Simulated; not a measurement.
# ε₂ of HgS by PBE, LDA and r²SCAN

HgS (space group P3₂21, No. 154), with a = 4.145 Å and c = 9.496 Å. The same cell was run with PBE, LDA and r²SCAN on 9 × 9 × 3 k-points with the bands interpolated in between, from independent transitions between the bands. The plot shows ε₂ for a field along the optic axis.

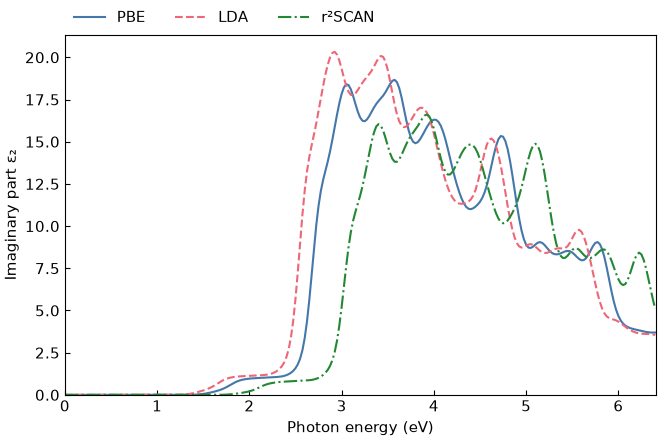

| functional | smallest vertical gap (eV) | ε∞, field along the optic axis |
| --- | --- | --- |
| PBE | 1.45 | 10.27 |
| LDA | 1.32 | 11.12 |
| r²SCAN | 1.74 | 8.94 |

r²SCAN opens the widest vertical gap, 1.74 eV, 0.42 eV more than LDA, and has the lowest ε∞. The attraction between electron and hole is left out; it would move strength to lower energies. Local fields are left out. These functionals as a rule give too small a gap, while the missing spin–orbit coupling, sizeable for Hg, as a rule widens it.

Unless a measurement is named, the values are calculated.

What the underlying runs cost (SCF, optical response and bands, HgS, 6 atoms, k-mesh 6×6×3, dense mesh 9×9×3), all on 4 threads of Arm Neoverse V1, shared host:

| level | cutoff | wall time |
| --- | --- | --- |
| LDA | 420 eV | 2.2 min |
| r2SCAN | 500 eV | 3 min |
| PBE | 420 eV | 2.2 min |
